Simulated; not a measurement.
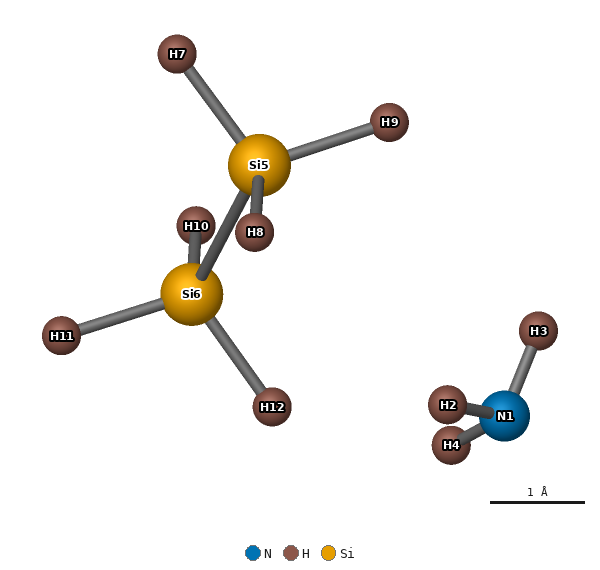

**Figure 1.** The input geometry (ball-and-stick view, seen at a tilt; atoms are numbered from 1 in the order of the input). Bond lengths as drawn: H–N 1.01 Å, H–Si 1.49 Å and Si–Si 2.34 Å.

**Run report: Si$_{2}$NH$_{9}$, single-point calculation**

Si$_{2}$NH$_{9}$, computed with RKS PBE0-D4/def2-TZVPPD.

The geometry is a complex of two molecules. The geometry comes from this level: PBE0-D4/def2-TZVP.

Input file
```yaml
crystal:
  periodic: [false, false, false]
  atoms:
    - {symbol: N, position_ang: [0.092545, -0.299985, -2.624317]}
    - {symbol: H, position_ang: [1.012490, -0.552631, -2.285668]}
    - {symbol: H, position_ang: [-0.025981, 0.692300, -2.462643]}
    - {symbol: H, position_ang: [-0.585729, -0.784137, -2.049543]}
    - {symbol: Si, position_ang: [0.833002, 0.824298, 0.913104]}
    - {symbol: Si, position_ang: [-0.956450, -0.589738, 1.432436]}
    - {symbol: H, position_ang: [1.359241, 1.437316, 2.162678]}
    - {symbol: H, position_ang: [1.933135, 0.064569, 0.261376]}
    - {symbol: H, position_ang: [0.394874, 1.914784, 0.001340]}
    - {symbol: H, position_ang: [-2.041886, 0.182168, 2.094377]}
    - {symbol: H, position_ang: [-0.505236, -1.667490, 2.352756]}
    - {symbol: H, position_ang: [-1.510105, -1.221254, 0.204003]}
basis:
  gaussian: {orbitals: "def2-TZVPPD.json"}
hamiltonian: {xc: pbe0, dispersion: d4}
output: {orbitals: {seedname: orbitals}}
```

Run on 4 threads of Arm Neoverse V1, 23 GiB of memory available, shared host.

Launched with:
```bash
dft run in.yaml --threads 4 --pin off --events-out ev --progress --plain --max-ram 9574MiB
```

Output
```
Functional definition: PBE0
  name "PBE0"
  cite "Adamo & Barone, J. Chem. Phys. 110, 6158 (1999) doi:10.1063/1.478522"
  cite "Perdew, Burke & Ernzerhof, Phys. Rev. Lett. 77, 3865 (1996) doi:10.1103/PhysRevLett.77.3865"
  parent pbe
  parameter a = 0.25
  parameter kappa = 0.804
  parameter beta = 0.06672455060314922
  exchange = (1 - a)*pbe_x(kappa = kappa, mu = beta*pi^2/3) + a*exact_x
  correlation = pbe_c(beta = beta)
1354 factors; their error is unknown
mean field evaluation 1: about -17378.5121 eV, gradient 5.5e1 eV
mean field evaluation 2: about -17372.0849 eV, gradient 7.3e1 eV
mean field evaluation 4: about -17384.1558 eV, gradient 1.5e0 eV
mean field evaluation 8: about -17384.1613 eV, gradient 6.5e-2 eV
mean field evaluation 16: about -17384.1913 eV, gradient 1.4e-5 eV
mean field -17384.19129970 eV, -638.8572468359 hartree, gradient 1.4e-5 eV, S^2 0.000000; 0 other end points of the search recorded, 0 dependent functions left out
reference -17384.19134166 eV, -638.8572483778 hartree; 22, 22 occupied and 264, 264 virtual orbitals, 1354 factors
Total energy: -17384.35456916 eV, -638.8632468780 hartree
```

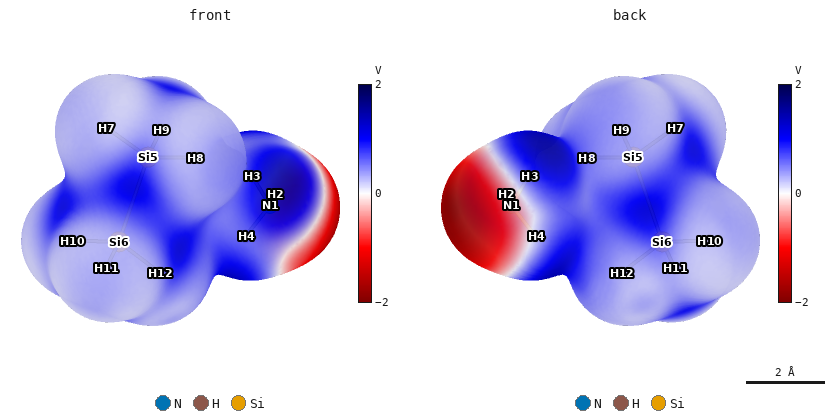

**Figure 2.** The molecular electrostatic potential painted on the density surface at 0.002 e/bohr³, seen at a tilt and from behind; the colour scale runs from red (negative) to blue (positive).

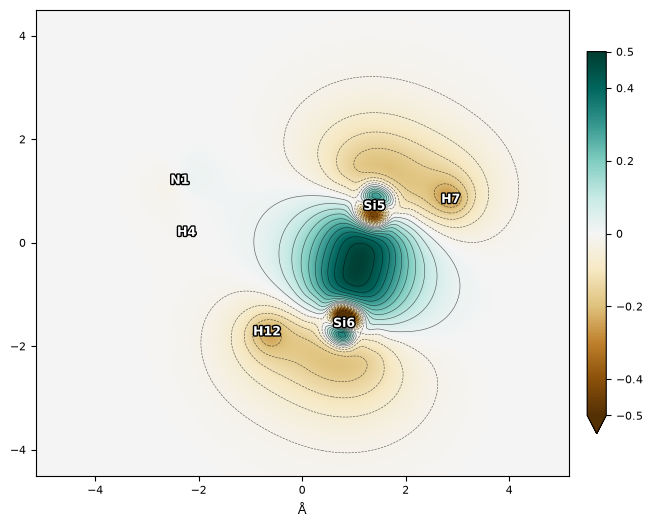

**Figure 3.** One frontier orbital on the plane of atoms Si6, Si5 and H7 (values in Å⁻³ᐟ²; the overall sign is arbitrary). The HOMO−1, at −8.54 eV. By Hirshfeld shares it lies mainly on Si6 (40 %) and Si5 (35 %).

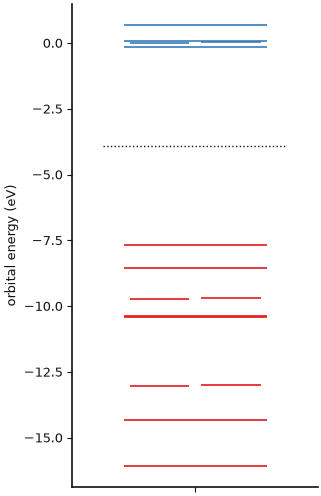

**Figure 4.** Orbital energies near the frontier; the dotted line parts filled from empty levels, and levels within 0.02 eV of each other stand side by side. Highest filled −7.69 eV, lowest empty −0.17 eV, 7.52 eV apart.

Results in brief

- outcome: converged
- total energy: −17384.3546 eV
- mean-field energy: −17384.1913 eV
- dispersion energy: −0.1632 eV
- SCF solution under orbital rotations: stable
- HOMO: −7.69 eV
- LUMO: −0.17 eV
- wall time: 4 s (CPU time 15 s)
- peak memory: 0.68 GiB
